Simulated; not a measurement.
**Collinear magnetic orders of TiAu**

Aim: find out whether TiAu carries moments, and which collinear order costs least.

Method: PBEsol; plane-wave spin-polarised DFT, collinear, default PAW files, self-consistent single point.

The experiments to compare with:

“Novel Itinerant Antiferromagnet TiAu” (2014, arxiv:1409.0811) reports for TiAu, orthorhombic Pmma, by neutron diffraction (arc-melted polycrystal): moment (ordered moment per Ti, spin assumed perpendicular to b) 0.15 μB [estimated from a weak magnetic peak seen in a difference pattern, with an assumed spin …].

### Step 1. Starting point

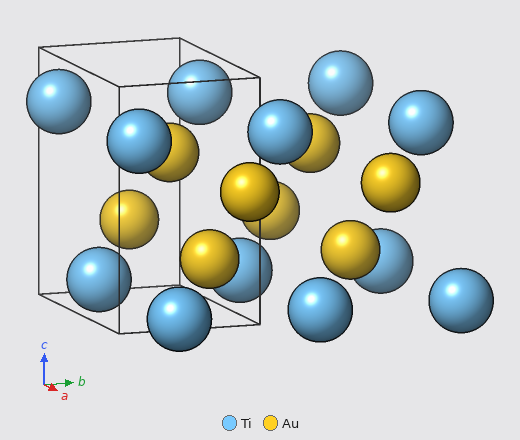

The cell as given, slightly off an axis (titanium blue, gold yellow). 2×2×1 cells are drawn. Some periodic images of atoms are drawn too.

### Step 2. Run 1 (ferro ++)

The density is converged from the given moments; the state reached depends on that start.

All moments start parallel, the simplest order.

Contents of input.yaml:

```yaml
crystal:
  lattice:
    - [4.61507137, 0.0, 0.0]
    - [0.0, 2.9551944, 0.0]
    - [0.0, 0.0, 4.947513]
  atoms:
    - { symbol: Ti, position: [0.25, 0.0, 0.82019051], spin: 1.0 }
    - { symbol: Ti, position: [0.75, 0.0, 0.17980949], spin: 1.0 }
    - { symbol: Au, position: [0.25, 0.5, 0.32411048] }
    - { symbol: Au, position: [0.75, 0.5, 0.67588952] }
magnetization:
  spin_polarized: true
kpoints:
  mp_grid: { grid: [10, 16, 10] }
hamiltonian:
  xc: pbesol
scf:
  occupations: { method: fermi_dirac, width: 0.1 }
checkpoint:
  write: ground.run
  compress: false
  write_wavefunctions: false
  write_every: 100000
```

Command:

```console
$ dft run input.yaml --threads 4 --pin off --max-ram 8192MiB --backend cpu --events-out ev --progress --plain --runs-dir out
```

Numbers of over 12 decimals in the logs are rounded to 6 here.

Output:

```text
Engine: dft, x86_64-unknown-linux-gnu
Pseudopotentials: kind: paw
Pseudopotential: Ti, paw, valence charge 12, recommended cutoff 420 eV (normal), Ti.paw
Pseudopotential: Au, paw, valence charge 19, recommended cutoff 420 eV (normal), Au.paw
Functional definition: PBEsol
  exchange = pbesol_x
  correlation = pbesol_c
Crystal: 4 atoms, lattice volume = 67.476 Å³
Basis set: ecut = 420 eV, 1311 PW (Γ)
Bands: 39, of which v1, the nominal top of the filled ones, is band 31 counted from 1 (30 counted from 0)
Symmetry: 8 space group operations
Space group: Pmma (ITA 51), of the structure as read, at distance tolerance 4.1e-5 Å
Magnetic group: BNS 51.289 (UNI 387), of the structure as read, at distance tolerance 4.1e-5 Å
k-points: 324 of 1600
Non-local potential: Ti, projectors of the file, l = 0: 3, l = 1: 2, l = 2: 3, l = 3: 1
Non-local potential: Au, projectors of the file, l = 0: 3, l = 1: 2, l = 2: 2, l = 3: 1
PAW form: soft (Blöchl's): semilocal exchange-correlation on the pseudo side does not see the compensation charge
PAW frozen core: Ti, regenerated for the run's functional, and the local potential with it (the file was generated under x = pbe(κ = 0.804, μ = 0.219515), c = pbe(β = 0.066725))
PAW frozen core: Au, regenerated for the run's functional, and the local potential with it (the file was generated under x = pbe(κ = 0.804, μ = 0.219515), c = pbe(β = 0.066725))
PAW one-centre angular grid: Ti, 590 points (default); XC on 64 Gauss nodes
PAW one-centre angular grid: Au, 590 points (default); XC on 64 Gauss nodes
Initial density: superposition of atomic densities (chi_scale 0.1, normalization cell, long waves kept (reshape's long-wave potential 0.01 eV rms))
Starting moments: Σ|m| = 2 μB on 2 of 4 sites
Initial wavefunctions: pseudopotential atomic-orbital guess
Functional: x = pbesol(κ = 0.804, μ = 0.123457), c = pbesol(β = 0.046)
SCF iter   1: F=—  HF=-30974.389678 eV  |F-HF|=—  |Δ(HF+E_count)|=         —  Δρ=1.61e-1 (↑1.35e-1 ↓1.61e-1)  dr2=1.11e2  dr2_m=6.43e-1  M=0.243 μB ∫|m|=0.474 μB  β_m=0.30  ethr=3.10e-3  ⟨swp⟩=3.8  Hψ=75837  notcnv=0
Mixer restart at iter 1: flushing history
preconditioner: auto → Kerker (q_TF=auto, 2.690 Å⁻¹)  [metal: Δε(μ)=0.004 eV  Ē_g=4.922 eV  σ=0.100 eV  W_gap=0.01  n_scr=20 (ndim 8)  ℏωp=24.8 eV  f_vac=0.000  D(μ)=3.29/eV (n_scr^D=34)]
spin=Collinear: Kerker preconditioning applied to the charge; magnetization (m = ρ↑ − ρ↓) channel mixes plain (no charge-response kernel on spin).
SCF iter   2: F=—  HF=-30967.016703 eV  |F-HF|=—  |Δ(HF+E_count)|=    7.37e0  Δρ=6.66e-2 (↑5.54e-2 ↓6.66e-2)  dr2=2.20e1  dr2_m=2.04e-1  M=0.591 μB ∫|m|=0.669 μB  β_m=0.39  ethr=3.10e-3  ⟨swp⟩=3.1  Hψ=59976  notcnv=0  defer=2
SCF iter   3: F=—  HF=-30963.766647 eV  |F-HF|=—  |Δ(HF+E_count)|=    3.25e0  Δρ=2.02e-2 (↑2.02e-2 ↓1.75e-2)  dr2=1.54e0  dr2_m=2.54e-2  M=0.853 μB ∫|m|=0.866 μB  β_m=0.66  ethr=3.10e-3  ⟨swp⟩=2.9  Hψ=47489  notcnv=0
SCF iter   4: F=—  HF=-30963.697858 eV  |F-HF|=—  |Δ(HF+E_count)|=   6.88e-2  Δρ=1.03e-2 (↑6.85e-3 ↓1.03e-2)  dr2=2.33e-1  dr2_m=6.09e-3  M=1.045 μB ∫|m|=1.055 μB  β_m=0.65  ethr=2.48e-3  ⟨swp⟩=2.2  Hψ=55809  notcnv=0
SCF iter   5: F=—  HF=-30963.750717 eV  |F-HF|=—  |Δ(HF+E_count)|=   5.29e-2  Δρ=6.56e-3 (↑3.25e-3 ↓6.56e-3)  dr2=5.95e-2  dr2_m=8.12e-3  M=1.154 μB ∫|m|=1.166 μB  β_m=0.82  ethr=3.75e-4  ⟨swp⟩=2.1  Hψ=34105  notcnv=0  defer=1
SCF iter   6: F=—  HF=-30963.749143 eV  |F-HF|=—  |Δ(HF+E_count)|=   1.57e-3  Δρ=3.71e-3 (↑3.71e-3 ↓1.85e-3)  dr2=2.60e-2  dr2_m=1.82e-3  M=1.368 μB ∫|m|=1.386 μB  β_m=0.91  ethr=9.60e-5  ⟨swp⟩=2.1  Hψ=44487  notcnv=0
SCF iter   7: F=—  HF=-30963.750571 eV  |F-HF|=—  |Δ(HF+E_count)|=   1.43e-3  Δρ=1.24e-3 (↑1.24e-3 ↓6.89e-4)  dr2=1.91e-3  dr2_m=3.51e-4  M=1.458 μB ∫|m|=1.477 μB  β_m=0.96  ethr=4.20e-5  ⟨swp⟩=1.8  Hψ=30212  notcnv=0
SCF iter   8: F=—  HF=-30963.750663 eV  |F-HF|=—  |Δ(HF+E_count)|=   9.18e-5  Δρ=3.38e-4 (↑1.90e-4 ↓3.38e-4)  dr2=6.40e-5  dr2_m=3.67e-5  M=1.510 μB ∫|m|=1.531 μB  β_m=0.98  ethr=3.08e-6  ⟨swp⟩=2.1  Hψ=39851  notcnv=0
SCF iter   9: F=—  HF=-30963.750710 eV  |F-HF|=—  |Δ(HF+E_count)|=   4.74e-5  Δρ=1.62e-4 (↑1.54e-4 ↓1.62e-4)  dr2=1.77e-5  dr2_m=1.33e-5  M=1.527 μB ∫|m|=1.548 μB  β_m=0.99  ethr=1.03e-7  ⟨swp⟩=2.0  Hψ=41472  notcnv=0
SCF iter  10: F=—  HF=-30963.750712 eV  |F-HF|=—  |Δ(HF+E_count)|=   2.10e-6  Δρ=3.03e-5 (↑3.03e-5 ↓2.89e-5)  dr2=3.24e-6  dr2_m=6.01e-8  M=1.537 μB ∫|m|=1.559 μB  β_m=0.99  ethr=2.85e-8  ⟨swp⟩=2.0  Hψ=39028  notcnv=0
SCF iter  11: F=—  HF=-30963.750712 eV  |F-HF|=—  |Δ(HF+E_count)|=   6.76e-7  Δρ=1.40e-5 (↑6.76e-6 ↓1.40e-5)  dr2=2.83e-7  dr2_m=2.28e-8  M=1.536 μB ∫|m|=1.558 μB  β_m=0.96  ethr=5.22e-9  ⟨swp⟩=2.0  Hψ=38339  notcnv=0
SCF iter  12: F=—  HF=-30963.750712 eV  |F-HF|=—  |Δ(HF+E_count)|=   3.55e-8  Δρ=2.73e-6 (↑1.86e-6 ↓2.73e-6)  dr2=5.27e-9  dr2_m=2.48e-9  M=1.537 μB ∫|m|=1.558 μB  β_m=0.98  ethr=4.56e-10  ⟨swp⟩=2.0  Hψ=40262  notcnv=0
SCF iter  13: F=-30963.750712 eV  HF=-30963.750712 eV  |F-HF|=1.82e-10  |Δ(HF+E_count)|=   3.09e-9  Δρ=6.08e-7 (↑6.08e-7 ↓4.72e-7)  dr2=3.88e-10  dr2_m=6.18e-11  M=1.537 μB ∫|m|=1.558 μB  ethr=8.50e-12  ⟨swp⟩=1.0  Hψ=68596  notcnv=0
SCF 1 converged in 13 iterations: F = -30963.750712 eV  dr2 = 3.88e-10
  greatest PAW one-centre occupation: 1.001 electrons in one spin orbital (limit 2), on the Au atom at site 3 (counted from 0), in its partial waves of l = 0
SCF converged after 13 iterations
Magnetization: 1.5369 μB (31.7684 up, 30.2316 down)
Absolute magnetization: 1.5592 μB (∫|ρ↑−ρ↓|, with the PAW one-centre terms)
Spin contamination: 0.0285 ħ² per cell (⟨S²⟩ above its minimum at these occupations)
Per-site moments (μB) at R_I (Å): [(0.609710, 1.168017), (0.609710, 1.168017), (0.024501, 1.168017), (0.024501, 1.168017)]
Free energy (F): -30963.750712 eV
Harris-Foulkes:  -30963.750712 eV  (|F-HF|=1.82e-10)
Internal energy: -30963.617225 eV  (E = F + TS)
E sigma→0 (E₀):  -30963.683968 eV
Entropy (-TS):   -0.133487 eV (-33.372 meV/atom)
Fermi energy:    17.529453 eV
--- Per-component energies (eV) ---
  E_band       = -781.381963
  E_kinetic    = 1750.488518
  E_local      = -5309.031720  (includes V_loc(G=0)·N_el)
  E_nonlocal   = 167.198333
  E_hartree    = 2233.830222
  E_xc         = -648.844945
  E_vxc        = -795.270895  (∫ρ·V_xc dr)
  E_paw        = -21172.262642  (= ΣΔE_a)
  E_vpaw       = -1062.428925  (= ΣTr[D̂ρ^β])
  E_aug_tail   = 0.003021  (compensation charges beyond the density's cutoff)
  E_ewald      = -7985.895738
  E_core_change = 0.897727  (= ΣΔE_core)
  E_smearing   = -0.133487  (= −TS)
  E_closure    = 0.000000  (closes the sum)
  Σ components = -30963.750712   (vs F -30963.750712, Δ=0.00e0)
```

It took 50 s on 4 threads of Intel Xeon Platinum 8259CL at 2.50GHz (Skylake/Cascade Lake), shared host; peak memory 1.3 GiB.

Site moment by atom:

| atom | site moment (μB) |
| --- | --- |
| Ti1 | 0.610 |
| Ti2 | 0.610 |
| Au3 | 0.025 |
| Au4 | 0.025 |

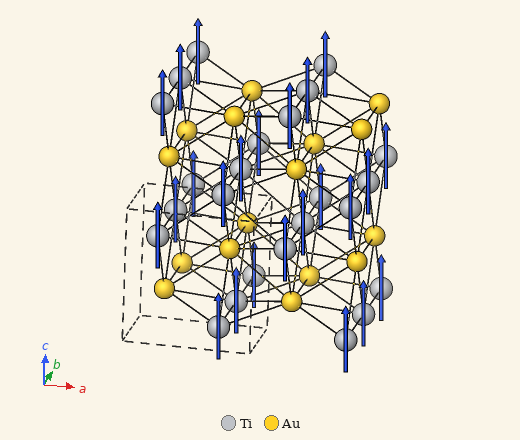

Site moment as arrows, the longest 0.610 μB. Up and down stand for the sign. Arrows give size and sign along the axis of quantisation, drawn up and down the page. 2×2×2 cells are drawn. Some periodic images of atoms are drawn too.

The run ends ferromagnetic, with moments up to 0.610 μB.

### Step 3. Start 2: antiferro q=(0,1/2,0) +−−+

Wavevectors q are in fractions of the reciprocal vectors of the first cell as typed.

Opposed moments come next; the k mesh has the same density, so that energies compare.

This order needs a doubled cell of 8 atoms.

input.yaml, the sections that differ from step 2:

```yaml
crystal:
  lattice:
    - [4.61507137, 0.0, 0.0]
    - [0.0, 5.9103888, 0.0]
    - [0.0, 0.0, 4.947513]
  atoms:
    - { symbol: Ti, position: [0.25, 0.0, 0.82019051], spin: 1.0 }
    - { symbol: Ti, position: [0.25, 0.5, 0.82019051], spin: -1.0 }
    - { symbol: Ti, position: [0.75, 0.0, 0.17980949], spin: -1.0 }
    - { symbol: Ti, position: [0.75, 0.5, 0.17980949], spin: 1.0 }
    - { symbol: Au, position: [0.25, 0.25, 0.32411048] }
    - { symbol: Au, position: [0.25, 0.75, 0.32411048] }
    - { symbol: Au, position: [0.75, 0.25, 0.67588952] }
    - { symbol: Au, position: [0.75, 0.75, 0.67588952] }
kpoints:
  mp_grid: { grid: [10, 8, 10] }
# magnetization, hamiltonian, scf, checkpoint: as in step 2
```

Output:

```text
Engine: dft, x86_64-unknown-linux-gnu
Pseudopotentials: kind: paw
Pseudopotential: Ti, paw, valence charge 12, recommended cutoff 420 eV (normal), Ti.paw
Pseudopotential: Au, paw, valence charge 19, recommended cutoff 420 eV (normal), Au.paw
Functional definition: PBEsol
  exchange = pbesol_x
  correlation = pbesol_c
Crystal: 8 atoms, lattice volume = 134.953 Å³
Basis set: ecut = 420 eV, 2649 PW (Γ)
Bands: 77, of which v1, the nominal top of the filled ones, is band 62 counted from 1 (61 counted from 0)
Symmetry: 8 space group operations
Space group: Pmmn (ITA 59), of the structure as read, at distance tolerance 5.1e-5 Å
Magnetic group: BNS 59.412 (UNI 510), of the structure as read, at distance tolerance 5.1e-5 Å
k-points: 180 of 800
Non-local potential: Ti, projectors of the file, l = 0: 3, l = 1: 2, l = 2: 3, l = 3: 1
Non-local potential: Au, projectors of the file, l = 0: 3, l = 1: 2, l = 2: 2, l = 3: 1
PAW form: soft (Blöchl's): semilocal exchange-correlation on the pseudo side does not see the compensation charge
PAW frozen core: Ti, regenerated for the run's functional, and the local potential with it (the file was generated under x = pbe(κ = 0.804, μ = 0.219515), c = pbe(β = 0.066725))
PAW frozen core: Au, regenerated for the run's functional, and the local potential with it (the file was generated under x = pbe(κ = 0.804, μ = 0.219515), c = pbe(β = 0.066725))
PAW one-centre angular grid: Ti, 590 points (default); XC on 64 Gauss nodes
PAW one-centre angular grid: Au, 590 points (default); XC on 64 Gauss nodes
Initial density: superposition of atomic densities (chi_scale 0.1, normalization cell, long waves kept (reshape's long-wave potential 0.01 eV rms))
Starting moments: Σ|m| = 4 μB on 4 of 8 sites
Starting magnetic order: antiferromagnet; a translation exchanges its spin sublattices: spin-degenerate at every k-point
Initial wavefunctions: pseudopotential atomic-orbital guess
Functional: x = pbesol(κ = 0.804, μ = 0.123457), c = pbesol(β = 0.046)
SCF iter   1: F=—  HF=-61947.803805 eV  |F-HF|=—  |Δ(HF+E_count)|=         —  Δρ=1.49e-1 (↑1.49e-1 ↓1.49e-1)  dr2=2.25e2  dr2_m=1.42e0  M=0.000 μB ∫|m|=0.591 μB  β_m=0.30  ethr=3.10e-3  ⟨swp⟩=3.5  Hψ=39533  notcnv=0
Mixer restart at iter 1: flushing history
preconditioner: auto → Kerker (q_TF=auto, 2.690 Å⁻¹)  [metal: Δε(μ)=0.003 eV  Ē_g=4.850 eV  σ=0.100 eV  W_gap=0.01  n_scr=38 (ndim 8)  ℏωp=24.8 eV  f_vac=0.000  D(μ)=6.41/eV (n_scr^D=60)]
spin=Collinear: Kerker preconditioning applied to the charge; magnetization (m = ρ↑ − ρ↓) channel mixes plain (no charge-response kernel on spin).
[...]
spin=Collinear: Kerker preconditioning applied to the charge; magnetization (m = ρ↑ − ρ↓) channel mixes plain (no charge-response kernel on spin).
WARN: the starting moments were not kept: the SCF closed with an absolute magnetisation of 1.1e-5 μB, where they sum to 4 μB in size (4 sites). That is at most 0.1 of that sum. Measured as dr2_m measures the in/out step, that magnetisation stands 1.5e-11 eV from none, at or under the dr2_threshold of 1.0e-7 eV: it is no larger than a step whose dr2_m would equal this threshold. The system may hold no moment; this SCF [...]
SCF converged after 12 iterations
Magnetization: 0.0000 μB (62.0000 up, 62.0000 down)
Absolute magnetization: 0.0000 μB (∫|ρ↑−ρ↓|, with the PAW one-centre terms)
Spin contamination: 0.0000 ħ² per cell (⟨S²⟩ above its minimum at these occupations)
Per-site moments (μB) at R_I (Å): [(-2.429016693066127e-6, 1.168017), (2.429016693066127e-6, 1.168017), (2.429016693088466e-6, 1.168017), (-2.429016693088466e-6, 1.168017), (4.8978865266947835e-17, 1.168017), (-4.897888075654094e-17, 1.168017), (-5.257173040909663e-17, 1.168017), (5.257177661135456e-17, 1.168017)]
Free energy (F): -61927.434548 eV
Harris-Foulkes:  -61927.434548 eV  (|F-HF|=1.09e-10)
Internal energy: -61927.067416 eV  (E = F + TS)
E sigma→0 (E₀):  -61927.250982 eV
Entropy (-TS):   -0.367133 eV (-45.892 meV/atom)
Fermi energy:    17.524471 eV
--- Per-component energies (eV) ---
  E_band       = -1563.893724
  E_kinetic    = 3500.199141
  E_local      = -10615.991116  (includes V_loc(G=0)·N_el)
  E_nonlocal   = 333.921867
  E_hartree    = 4466.087179
  E_xc         = -1297.266008
  E_vxc        = -1590.011919  (∫ρ·V_xc dr)
  E_paw        = -42344.028497  (= ΣΔE_a)
  E_vpaw       = -2124.192894  (= ΣTr[D̂ρ^β])
  E_aug_tail   = 0.006042  (compensation charges beyond the density's cutoff)
  E_ewald      = -15971.791476
  E_core_change = 1.795454  (= ΣΔE_core)
  E_smearing   = -0.367133  (= −TS)
  E_closure    = -0.000000  (closes the sum)
  Σ components = -61927.434548   (vs F -61927.434548, Δ=0.00e0)
--- Band table (eV; the first three rows and the last of 360) ---
  k-point 0 ↑: bands = [... 58 lower, 16.4784, 16.5156, 17.1440, 17.2844, 17.4505, 17.4685, 17.5481, 17.5596, ... 11 higher]
  k-point 1 ↑: bands = [... 58 lower, 16.4958, 16.5311, 17.1060, 17.2600, 17.4720, 17.5234, 17.5370, 17.7009, ... 11 higher]
  k-point 2 ↑: bands = [... 58 lower, 16.4635, 16.6588, 17.0284, 17.2006, 17.4571, 17.4879, 17.5293, 18.2245, ... 11 higher]
  k-point 179 ↓: bands = [... 58 lower, 15.7333, 15.7333, 17.8706, 17.8706, 17.8706, 17.8706, 18.7148, 18.7148, ... 11 higher]
Error: SIGTERM received: cancelled ahead of the end of the searches for a lower state and the checks behind the self-consistent cycle: the result that stood is reported, with what was made of it, and may lie above the state on which the run would have ended. A resume of <dir> goes on from the state saved last, or from a result that was left at `state.next`, and makes the searches and checks that nothing else bars: give the resume the same folder of runs
Name the folder of runs with --runs-dir
```

It took 5 min on 4 threads; peak memory 3.4 GiB.

The run was cut off at the time limit after its SCF loop had closed; no result of it is taken.

The program's message: “Error: SIGTERM received: cancelled ahead of the end of the searches for a lower state and the checks behind the self-consistent cycle: the result that stood is reported, with what was made of it, and …”

### Step 4. Start 3: antiferro q=(0,1/2,0) +−+−

The density is converged from the given moments; the state reached depends on that start.

This order needs a doubled cell of 8 atoms.

Edit input.yaml of step 3 so:

```diff
@@ -8,4 +8,4 @@
     - { symbol: Ti, position: [0.25, 0.5, 0.82019051], spin: -1.0 }
-    - { symbol: Ti, position: [0.75, 0.0, 0.17980949], spin: -1.0 }
-    - { symbol: Ti, position: [0.75, 0.5, 0.17980949], spin: 1.0 }
+    - { symbol: Ti, position: [0.75, 0.0, 0.17980949], spin: 1.0 }
+    - { symbol: Ti, position: [0.75, 0.5, 0.17980949], spin: -1.0 }
     - { symbol: Au, position: [0.25, 0.25, 0.32411048] }
```

Output:

```text
[...]
Crystal: 8 atoms, lattice volume = 134.953 Å³
Basis set: ecut = 420 eV, 2649 PW (Γ)
Bands: 77, of which v1, the nominal top of the filled ones, is band 62 counted from 1 (61 counted from 0)
Symmetry: 8 space group operations
[...]
k-points: 180 of 800
[...]
Starting moments: Σ|m| = 4 μB on 4 of 8 sites
[...]
Free energy (F): -61927.504782 eV
[...]
Internal energy: -61927.227854 eV  (E = F + TS)
E sigma→0 (E₀):  -61927.366318 eV
Entropy (-TS):   -0.276927 eV (-34.616 meV/atom)
Fermi energy:    17.508068 eV
[...]
[key lines of the parts left out:]
SCF converged after 12 iterations
Magnetization: 0.0000 μB (62.0000 up, 62.0000 down)
```

The job ended after 67 s (4 threads; peak memory 2.2 GiB; 4.1 min of CPU time).

Site moment by atom:

| atom | site moment (μB) |
| --- | --- |
| Ti1 | 0.512 |
| Ti2 | -0.512 |
| Ti3 | 0.512 |
| Ti4 | -0.512 |
| Au5 | 0.000 |
| Au6 | 0.000 |
| Au7 | 0.000 |
| Au8 | 0.000 |

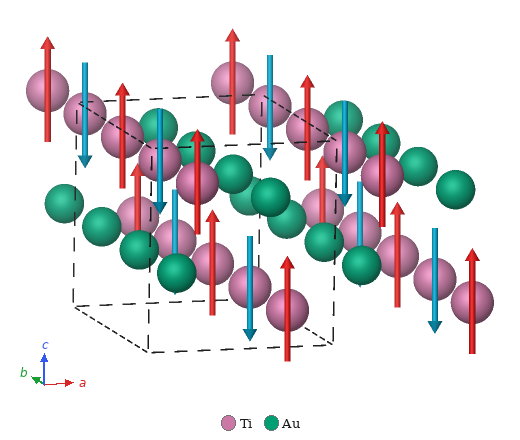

Site moment as arrows, the longest 0.512 μB. Up and down stand for the sign. Arrows give size and sign along the axis of quantisation, drawn up and down the page. The two directions have two colours. 2×2×1 cells are drawn. Some periodic images of atoms are drawn too.

The run ends antiferromagnetic, with moments up to 0.512 μB, 0.420 meV an atom below the first run in free energy.

### Step 5. Start 4: antiferro +−

input.yaml, the sections that differ from step 4:

```yaml
crystal:
  lattice:
    - [4.61507137, 0.0, 0.0]
    - [0.0, 2.9551944, 0.0]
    - [0.0, 0.0, 4.947513]
  atoms:
    - { symbol: Ti, position: [0.25, 0.0, 0.82019051], spin: 1.0 }
    - { symbol: Ti, position: [0.75, 0.0, 0.17980949], spin: -1.0 }
    - { symbol: Au, position: [0.25, 0.5, 0.32411048] }
    - { symbol: Au, position: [0.75, 0.5, 0.67588952] }
kpoints:
  mp_grid: { grid: [10, 16, 10] }
# magnetization, hamiltonian, scf, checkpoint: as in step 4
```

Output:

```text
[...]
Crystal: 4 atoms, lattice volume = 67.476 Å³
Basis set: ecut = 420 eV, 1311 PW (Γ)
Bands: 39, of which v1, the nominal top of the filled ones, is band 31 counted from 1 (30 counted from 0)
Symmetry: 4 space group operations
[...]
k-points: 324 of 1600 (time reversal used)
[...]
Starting moments: Σ|m| = 2 μB on 2 of 4 sites
[...]
Absolute magnetization: 1.5591 μB (∫|ρ↑−ρ↓|, with the PAW one-centre terms)
[...]
Per-site moments (μB) at R_I (Å): [(0.609710, 1.168017), (0.609694, 1.168017), (0.024500, 1.168017), (0.024500, 1.168017)]
Free energy (F): -30963.750712 eV
[...]
Internal energy: -30963.617223 eV  (E = F + TS)
E sigma→0 (E₀):  -30963.683967 eV
Entropy (-TS):   -0.133489 eV (-33.372 meV/atom)
Fermi energy:    17.529440 eV
[...]
[key lines of the parts left out:]
SCF converged after 29 iterations
Magnetization: 1.5369 μB (31.7684 up, 30.2316 down)
```

Wall time 3 min (4 threads); peak memory 1.4 GiB; 12 min of CPU time.

The run ends ferromagnetic, with moments up to 0.610 μB; some typed moments turned over.

(Continued in part 2 of 2.)

[Logs and program files are shortened in this print: banners, set-up blocks, solver, clock and traceback lines can be left out without a mark of their own.]

[Logs are printed without paths, hosts, clocks, repeated set-up lines and the standing remarks that a program may print on its own settings, such as how far it seeks lower states.]

[Hosts, paths, dates, database ids (printed as entryN), source tags and the programs' standing remarks are cut or masked in the printed files.]

[Where a cell is said to come from a database of computed structures, the database is the Materials Project.]
